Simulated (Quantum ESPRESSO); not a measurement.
**RbMnF3: orders under volume**

Aim: follow moments and order energies of RbMnF3 with volume.

Calculated with Quantum ESPRESSO 7.5; PBE with U = 4 eV on Mn d (ortho-atomic projectors); plane waves with GBRV 1.5 PBE potentials, no spin-orbit coupling.

**1. The structure**

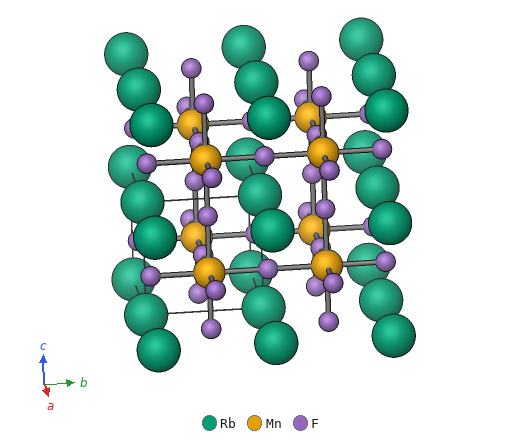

The starting structure, seen slightly off an axis (rubidium teal, manganese orange, fluorine purple). 2×2×2 cells are drawn. Some periodic images of atoms are drawn too.

The cell comes from Materials Project 2023-11-01, a database of computed structures, and need not be the stable phase.

**2. Volume 0.92, ferro +**

All lengths scale alike; the factor is that of the volume. Atoms keep their fractional places. Seeded atoms are those given a starting moment.

Input file pw.in:

```
&CONTROL
  calculation = 'scf'
  prefix = 'pwscf'
  outdir = './tmp'
  pseudo_dir = './pseudo'
  disk_io = 'nowf'
  tprnfor = .true.
  tstress = .true.
/
&SYSTEM
  ibrav = 0
  celldm(1) = 8
  nat = 5
  ntyp = 3
  ecutwfc = 40
  ecutrho = 280
  nbnd = 34
  occupations = 'smearing'
  smearing = 'fd'
  degauss = 0.00367493
  nspin = 2
  starting_magnetization(1) = 0
  starting_magnetization(2) = 0.3
  starting_magnetization(3) = 0
/
&ELECTRONS
  conv_thr = 1d-08
  electron_maxstep = 150
  mixing_beta = 0.3
/
ATOMIC_SPECIES
Rb     85.4678 rb_pbe_v1.uspp.F.UPF
Mn     54.9380 mn_pbe_v1.5.uspp.F.UPF
F      18.9984 f_pbe_v1.4.uspp.F.UPF
CELL_PARAMETERS alat
   0.9723715954306    0.0000000000000    0.0000000000000
   0.0000000000000    0.9723715954306    0.0000000000000
   0.0000000000000    0.0000000000000    0.9723715954306
ATOMIC_POSITIONS crystal
Rb      0.0000000000    0.0000000000    0.0000000000
Mn      0.5000000000    0.5000000000    0.5000000000
F       0.5000000000    0.0000000000    0.5000000000
F       0.5000000000    0.5000000000    0.0000000000
F       0.0000000000    0.5000000000    0.5000000000
K_POINTS automatic
6 6 6 0 0 0
HUBBARD {ortho-atomic}
U Mn-3d 4.0000
```

The run is started by

```sh
$ OMP_NUM_THREADS=1 mpirun -n 2 pw.x -nk 2 -in pw.in > pw.out
```

What it wrote:

```text
Program PWSCF v.7.5 starts

     Message from routine setup:
     using ibrav=0 with symmetry is DISCOURAGED, use correct ibrav instead

     K-points division:     npool     =       2
     Subspace diagonalization in iterative solution of the eigenvalue problem:

     bravais-lattice index     =            0
     lattice parameter (alat)  =       8.0000  a.u.
     unit-cell volume          =     470.7244 (a.u.)^3
     number of atoms/cell      =            5
     number of atomic types    =            3
     number of electrons       =        45.00
     number of Kohn-Sham states=           34
     kinetic-energy cutoff     =      40.0000  Ry
     charge density cutoff     =     280.0000  Ry
     scf convergence threshold =      1.0E-08
     mixing beta               =       0.3000
     number of iterations used =            8  plain     mixing
     Exchange-correlation=  SLA  PW   PBX  PBC
                           (   1   4   3   4   0   0   0)
     Hubbard projectors: ortho-atomic
     Hubbard parameters of DFT+U (Dudarev formulation) in eV:
     U(Mn-3d) =  4.0000

     Internal variables: lda_plus_u =T, lda_plus_u_kind = 0

     Internal variables: orbital_resolved =F, hub_pot_fix =F, apply_U = F

     celldm(1)=   8.000000  celldm(2)=   0.000000  celldm(3)=   0.000000
     celldm(4)=   0.000000  celldm(5)=   0.000000  celldm(6)=   0.000000

     crystal axes: (cart. coord. in units of alat)
               a(1) = (   0.972372   0.000000   0.000000 )
               a(2) = (   0.000000   0.972372   0.000000 )
               a(3) = (   0.000000   0.000000   0.972372 )

     reciprocal axes: (cart. coord. in units 2 pi/alat)
               b(1) = (  1.028413  0.000000  0.000000 )
               b(2) = (  0.000000  1.028413  0.000000 )
               b(3) = (  0.000000  0.000000  1.028413 )

     PseudoPot. # 1 for Rb read from file:
     rb_pbe_v1.uspp.F.UPF
     Pseudo is Ultrasoft + core correction, Zval =  9.0

     PseudoPot. # 2 for Mn read from file:
     mn_pbe_v1.5.uspp.F.UPF
     Pseudo is Ultrasoft + core correction, Zval = 15.0

     PseudoPot. # 3 for F  read from file:
     f_pbe_v1.4.uspp.F.UPF
     Pseudo is Ultrasoft, Zval =  7.0

     atomic species   valence    mass     pseudopotential
     Rb                9.00    85.46780     Rb( 1.00)
     Mn               15.00    54.93800     Mn( 1.00)
     F                 7.00    18.99840     F ( 1.00)

     Starting magnetic structure
     atomic species   magnetization
     Rb              0.000
     Mn              0.300
     F               0.000

     48 Sym. Ops., with inversion, found

   Cartesian axes

     site n.     atom                  positions (alat units)
         1        Rb     tau(   1) = (   0.0000000   0.0000000   0.0000000  )
         2        Mn     tau(   2) = (   0.4861858   0.4861858   0.4861858  )
         3        F      tau(   3) = (   0.4861858   0.0000000   0.4861858  )
         4        F      tau(   4) = (   0.4861858   0.4861858   0.0000000  )
         5        F      tau(   5) = (   0.0000000   0.4861858   0.4861858  )

     number of k points=    20  Fermi-Dirac smearing, width (Ry)=  0.0037
                       cart. coord. in units 2pi/alat
        k(    1) = (   0.0000000   0.0000000   0.0000000), wk =   0.0046296
        k(    2) = (   0.0000000   0.0000000   0.1714022), wk =   0.0277778
        k(    3) = (   0.0000000   0.0000000   0.3428045), wk =   0.0277778
        k(    4) = (   0.0000000   0.0000000  -0.5142067), wk =   0.0138889
        k(    5) = (   0.0000000   0.1714022   0.1714022), wk =   0.0555556
        [... 15 further k-points ...]

     Dense  grid:    37385 G-vectors     FFT dimensions: (  45,  45,  45)

     Smooth grid:    16135 G-vectors     FFT dimensions: (  32,  32,  32)

     Check: negative core charge=   -0.000025
     Generating pointlists ...
     new r_m :   0.2836 (alat units)  2.2690 (a.u.) for type    1
     new r_m :   0.2006 (alat units)  1.6044 (a.u.) for type    2
     new r_m :   0.2006 (alat units)  1.6044 (a.u.) for type    3

     Initial potential from superposition of free atoms

     starting charge      43.9944, renormalised to      45.0000

     negative rho (up, down):  3.678E-02 3.681E-02

     STARTING HUBBARD OCCUPATIONS:

     =================== HUBBARD OCCUPATIONS ===================
     ------------------------ ATOM    2 ------------------------
     Tr[ns(  2)] (up, down, total) =   5.00000  0.00000  5.00000
     Atomic magnetic moment for atom   2 =   5.00000
     [... lines left out ...]
     Number of occupied Hubbard levels =    5.0000

     Atomic wfc used for Hubbard projectors are orthogonalized

     Starting wfcs are   35 randomized atomic wfcs

     Self-consistent Calculation

     iteration #  1     ecut=    40.00 Ry     beta= 0.30
     Davidson diagonalization with overlap
     ethr =  1.00E-02,  avg # of iterations =  4.0

     =================== HUBBARD OCCUPATIONS ===================
     ------------------------ ATOM    2 ------------------------
     Tr[ns(  2)] (up, down, total) =   4.95128  0.15478  5.10606
     Atomic magnetic moment for atom   2 =   4.79650
     [... lines left out ...]
     Number of occupied Hubbard levels =    5.1061

     Threshold (ethr) on eigenvalues was too large:
     Diagonalizing with lowered threshold

     Davidson diagonalization with overlap
     ethr =  7.97E-04,  avg # of iterations =  1.2

     negative rho (up, down):  3.634E-02 3.636E-02

     total energy              =    -410.56913651 Ry
     estimated scf accuracy    <       0.36325632 Ry

     total magnetization       =     5.00 Bohr mag/cell
     absolute magnetization    =     5.00 Bohr mag/cell

     iteration #  2     ecut=    40.00 Ry     beta= 0.30
     Davidson diagonalization with overlap
     ethr =  8.07E-04,  avg # of iterations =  2.4

     negative rho (up, down):  3.620E-02 3.621E-02

     total energy              =    -410.61586955 Ry
     estimated scf accuracy    <       0.04241974 Ry

     total magnetization       =     5.00 Bohr mag/cell
     absolute magnetization    =     5.00 Bohr mag/cell

     [... further iterations left out ...]

     iteration #  9     ecut=    40.00 Ry     beta= 0.30
     Davidson diagonalization with overlap
     ethr =  2.27E-09,  avg # of iterations =  2.4

     negative rho (up, down):  3.633E-02 3.632E-02

     total energy              =    -410.62395716 Ry
     estimated scf accuracy    <       0.00000014 Ry

     total magnetization       =     5.00 Bohr mag/cell
     absolute magnetization    =     5.01 Bohr mag/cell

     iteration # 10     ecut=    40.00 Ry     beta= 0.30
     Davidson diagonalization with overlap
     ethr =  3.14E-10,  avg # of iterations =  2.0

     negative rho (up, down):  3.633E-02 3.632E-02

     Magnetic moment per site  (integrated on atomic sphere of radius R)
     atom   1 (R=0.284)  charge=  7.2596  magn=  0.0007
     atom   2 (R=0.201)  charge= 12.2786  magn=  4.1841
     atom   3 (R=0.201)  charge=  6.6527  magn=  0.0611
     atom   4 (R=0.201)  charge=  6.6527  magn=  0.0611
     atom   5 (R=0.201)  charge=  6.6527  magn=  0.0611

     End of self-consistent calculation

     =================== HUBBARD OCCUPATIONS ===================
     ------------------------ ATOM    2 ------------------------
     Tr[ns(  2)] (up, down, total) =   4.98112  0.22754  5.20866
     Atomic magnetic moment for atom   2 =   4.75358
     [... lines left out ...]
     Number of occupied Hubbard levels =    5.2087

     [... lines left out ...]
     the Fermi energy is     9.8176 ev

!    total energy              =    -410.62395723 Ry
     estimated scf accuracy    <          5.1E-09 Ry
     smearing contrib. (-TS)   =      -0.00000000 Ry
     internal energy E=F+TS    =    -410.62395723 Ry

     The total energy is F=E-TS. E is the sum of the following terms:
     one-electron contribution =    -229.34560941 Ry
     hartree contribution      =     138.25039614 Ry
     xc contribution           =     -68.41024335 Ry
     ewald contribution        =    -251.15273582 Ry
     Hubbard energy            =       0.03423521 Ry

     total magnetization       =     5.00 Bohr mag/cell
     absolute magnetization    =     5.01 Bohr mag/cell

     convergence has been achieved in  10 iterations

     negative rho (up, down):  3.633E-02 3.632E-02

     Forces acting on atoms (cartesian axes, Ry/au):

     atom    1 type  1   force =     0.00000000    0.00000000    0.00000000
     atom    2 type  2   force =     0.00000000    0.00000000    0.00000000
     atom    3 type  3   force =     0.00000000    0.00000000    0.00000000
     atom    4 type  3   force =     0.00000000    0.00000000    0.00000000
     atom    5 type  3   force =     0.00000000    0.00000000    0.00000000

     Total force =     0.000000     Total SCF correction =     0.000000

     Computing stress (Cartesian axis) and pressure

     negative rho (up, down):  3.633E-02 3.632E-02
          total   stress  (Ry/bohr**3)                   (kbar)     P=      120.02
   0.00081588   0.00000000   0.00000000          120.02        0.00        0.00
   0.00000000   0.00081588   0.00000000            0.00      120.02        0.00
   0.00000000   0.00000000   0.00081588            0.00        0.00      120.02

=------------------------------------------------------------------------------=
   JOB DONE.
=------------------------------------------------------------------------------=
```

The job ended after 15 s (2 MPI ranks of AMD EPYC 9R45, shared host; peak memory 0.29 GiB; 29 s of CPU time).

Spin moment in the atom's sphere by atom:

| atom | spin moment in the atom's sphere (μB) |
| --- | --- |
| Rb1 | 0.00 |
| Mn2 | 4.18 |
| F3 | 0.06 |
| F4 | 0.06 |
| F5 | 0.06 |

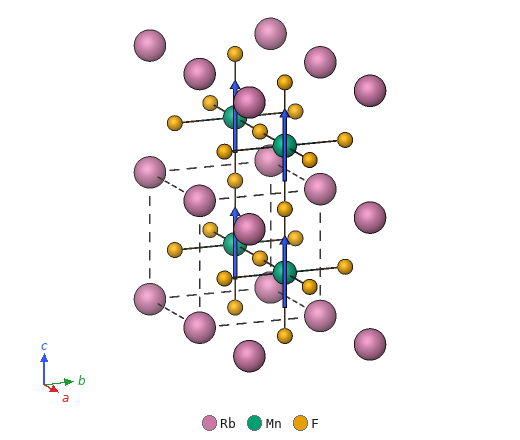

Spin moment in the atom's sphere as arrows, the longest 4.18 μB. Up and down stand for the sign. Arrows give size and sign along the axis of quantisation, drawn up and down the page. 2×1×2 cells are drawn. Some periodic images of atoms are drawn too.

Read from the output:

| Quantity | Value |
| --- | --- |
| smearing term TS | 6.57e-12 eV |
| pressure | 12.00 GPa |
| magnetization | 5 μB |
| absolute magnetization | 5.007 μB |
| final state | ferromagnetic |

**3. Volume 0.92, antiferro q=(0,0,1/2) +-**

The wavevector q is in fractions of the reciprocal vectors of the crystal's primitive cell, as the cells of these inputs are built from it; moments change sign between cells as cos(2π q·R).

Input file pw.in:

```
&CONTROL
  calculation = 'scf'
  prefix = 'pwscf'
  outdir = './tmp'
  pseudo_dir = './pseudo'
  disk_io = 'nowf'
  tprnfor = .true.
  tstress = .true.
/
&SYSTEM
  ibrav = 0
  celldm(1) = 8
  nat = 10
  ntyp = 4
  ecutwfc = 40
  ecutrho = 280
  nbnd = 59
  occupations = 'smearing'
  smearing = 'fd'
  degauss = 0.00367493
  nspin = 2
  starting_magnetization(1) = 0
  starting_magnetization(2) = 0.3
  starting_magnetization(3) = -0.3
  starting_magnetization(4) = 0
/
&ELECTRONS
  conv_thr = 2d-08
  electron_maxstep = 150
  mixing_beta = 0.3
/
ATOMIC_SPECIES
Rb     85.4678 rb_pbe_v1.uspp.F.UPF
Mn1    54.9380 mn_pbe_v1.5.uspp.F.UPF
Mn2    54.9380 mn_pbe_v1.5.uspp.F.UPF
F      18.9984 f_pbe_v1.4.uspp.F.UPF
CELL_PARAMETERS alat
   0.9723715954306    0.0000000000000    0.0000000000000
   0.0000000000000    0.9723715954306    0.0000000000000
   0.0000000000000    0.0000000000000    1.9447431908588
ATOMIC_POSITIONS crystal
Rb      0.0000000000    0.0000000000    0.0000000000
Rb      0.0000000000    0.0000000000    0.5000000000
Mn1     0.5000000000    0.5000000000    0.2500000000
Mn2     0.5000000000    0.5000000000    0.7500000000
F       0.5000000000    0.0000000000    0.2500000000
F       0.5000000000    0.0000000000    0.7500000000
F       0.5000000000    0.5000000000    0.0000000000
F       0.5000000000    0.5000000000    0.5000000000
F       0.0000000000    0.5000000000    0.2500000000
F       0.0000000000    0.5000000000    0.7500000000
K_POINTS automatic
6 6 3 0 0 0
HUBBARD {ortho-atomic}
U Mn1-3d 4.0000
U Mn2-3d 4.0000
```

What it wrote:

```text
     [... lines left out ...]
Program PWSCF v.7.5 starts
     [... lines left out ...]
     number of atoms/cell      =           10
     [... lines left out ...]
     number of electrons       =        90.00
     number of Kohn-Sham states=           59
     kinetic-energy cutoff     =      40.0000  Ry
     charge density cutoff     =     280.0000  Ry
     scf convergence threshold =      2.0E-08
     [... lines left out ...]
     16 Sym. Ops., with inversion, found ( 8 have fractional translation)
     [... lines left out ...]
     number of k points=    20  Fermi-Dirac smearing, width (Ry)=  0.0037
     [... lines left out ...]
     iteration # 11     ecut=    40.00 Ry     beta= 0.30
     [... lines left out ...]
     Magnetic moment per site  (integrated on atomic sphere of radius R)
     atom   1 (R=0.284)  charge=  7.2596  magn=  0.0000
     atom   2 (R=0.284)  charge=  7.2596  magn=  0.0000
     atom   3 (R=0.201)  charge= 12.2798  magn=  4.1752
     atom   4 (R=0.201)  charge= 12.2798  magn= -4.1752
     atom   5 (R=0.201)  charge=  6.6525  magn=  0.0595
     atom   6 (R=0.201)  charge=  6.6525  magn= -0.0595
     atom   7 (R=0.201)  charge=  6.6520  magn=  0.0000
     atom   8 (R=0.201)  charge=  6.6520  magn=  0.0000
     atom   9 (R=0.201)  charge=  6.6525  magn=  0.0595
     atom  10 (R=0.201)  charge=  6.6525  magn= -0.0595
     [... lines left out ...]
     Tr[ns(  3)] (up, down, total) =   4.97975  0.23360  5.21336
     [... lines left out ...]
     Tr[ns(  4)] (up, down, total) =   0.23360  4.97975  5.21336
     [... lines left out ...]
     the Fermi energy is    10.0622 ev
!    total energy              =    -821.25009987 Ry
     estimated scf accuracy    <          3.6E-09 Ry
     smearing contrib. (-TS)   =      -0.00000000 Ry
     [... lines left out ...]
     total magnetization       =    -0.00 Bohr mag/cell
     absolute magnetization    =     9.88 Bohr mag/cell
     convergence has been achieved in  11 iterations
     [... lines left out ...]
     Total force =     0.000000     Total SCF correction =     0.000001
     [... lines left out ...]
          total   stress  (Ry/bohr**3)                   (kbar)     P=      118.75
     [... lines left out ...]
```

It took 67 s on 2 MPI ranks; peak memory 0.67 GiB; 2.2 min of CPU time.

Spin moment in the atom's sphere by atom:

| atom | spin moment in the atom's sphere (μB) |
| --- | --- |
| Rb1 | 0.00 |
| Rb2 | 0.00 |
| Mn3 | 4.18 |
| Mn4 | -4.18 |
| F5 | 0.06 |
| F6 | -0.06 |
| F7 | 0.00 |
| F8 | 0.00 |
| F9 | 0.06 |
| F10 | -0.06 |

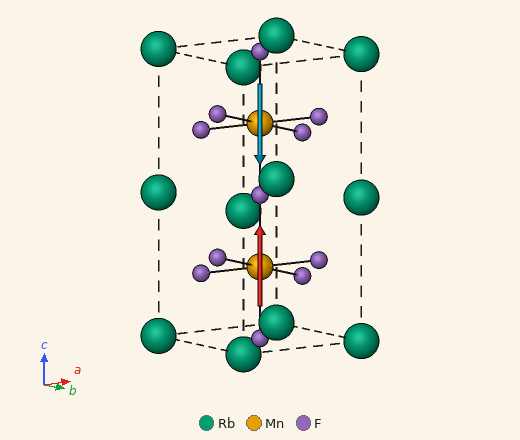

Spin moment in the atom's sphere as arrows, the longest 4.18 μB. Up and down stand for the sign. Arrows give size and sign along the axis of quantisation, drawn up and down the page. The two directions have two colours. Some periodic images of atoms are drawn too.

Read from the output:

```yaml
smearing_term_ts: 9.76e-12 eV
pressure: 11.87 GPa
magnetization: 0 μB
absolute_magnetization: 9.879 μB
final_state: antiferromagnetic
```

**4. Volume 0.92, no spin polarisation**

Input file pw.in:

```
&CONTROL
  calculation = 'scf'
  prefix = 'pwscf'
  outdir = './tmp'
  pseudo_dir = './pseudo'
  disk_io = 'nowf'
  tprnfor = .true.
  tstress = .true.
/
&SYSTEM
  ibrav = 0
  celldm(1) = 8
  nat = 5
  ntyp = 3
  ecutwfc = 40
  ecutrho = 280
  nbnd = 32
  occupations = 'smearing'
  smearing = 'fd'
  degauss = 0.00367493
/
&ELECTRONS
  conv_thr = 1d-08
  electron_maxstep = 150
  mixing_beta = 0.3
/
ATOMIC_SPECIES
Rb     85.4678 rb_pbe_v1.uspp.F.UPF
Mn     54.9380 mn_pbe_v1.5.uspp.F.UPF
F      18.9984 f_pbe_v1.4.uspp.F.UPF
CELL_PARAMETERS alat
   0.9723715954306    0.0000000000000    0.0000000000000
   0.0000000000000    0.9723715954306    0.0000000000000
   0.0000000000000    0.0000000000000    0.9723715954306
ATOMIC_POSITIONS crystal
Rb      0.0000000000    0.0000000000    0.0000000000
Mn      0.5000000000    0.5000000000    0.5000000000
F       0.5000000000    0.0000000000    0.5000000000
F       0.5000000000    0.5000000000    0.0000000000
F       0.0000000000    0.5000000000    0.5000000000
K_POINTS automatic
6 6 6 0 0 0
HUBBARD {ortho-atomic}
U Mn-3d 4.0000
```

What it wrote:

```text
     [... lines left out ...]
Program PWSCF v.7.5 starts
     [... lines left out ...]
     number of atoms/cell      =            5
     [... lines left out ...]
     number of electrons       =        45.00
     number of Kohn-Sham states=           32
     kinetic-energy cutoff     =      40.0000  Ry
     charge density cutoff     =     280.0000  Ry
     scf convergence threshold =      1.0E-08
     [... lines left out ...]
     48 Sym. Ops., with inversion, found
     [... lines left out ...]
     number of k points=    20  Fermi-Dirac smearing, width (Ry)=  0.0037
     [... lines left out ...]
     iteration # 11     ecut=    40.00 Ry     beta= 0.30
     [... lines left out ...]
     Tr[ns(  2)] =   5.49710
     [... lines left out ...]
     the Fermi energy is     7.4053 ev
!    total energy              =    -410.29780528 Ry
     estimated scf accuracy    <          2.4E-10 Ry
     smearing contrib. (-TS)   =      -0.00388463 Ry
     [... lines left out ...]
     convergence has been achieved in  11 iterations
     [... lines left out ...]
     Total force =     0.000000     Total SCF correction =     0.000000
     [... lines left out ...]
          total   stress  (Ry/bohr**3)                   (kbar)     P=       -4.99
     [... lines left out ...]
```

The job ended after 8.7 s (2 MPI ranks; peak memory 0.21 GiB).

This step gave:

| Property | Result |
| --- | --- |
| smearing term TS | 0.05285 eV |
| pressure | -0.4992 GPa |
| final state | non-magnetic (no spin polarisation) |

[end of part 1 of 2]

[Logs and program files are shortened in this print: banners, set-up blocks, solver, clock and traceback lines can be left out without a mark of their own.]

[Logs are printed without paths, hosts, clocks, repeated set-up lines and the standing remarks that a program may print on its own settings, such as how far it seeks lower states.]

[Hosts, paths, dates, database ids (printed as entryN), source tags and the programs' standing remarks are cut or masked in the printed files.]

[Where a cell is said to come from a database of computed structures, the database is the Materials Project.]
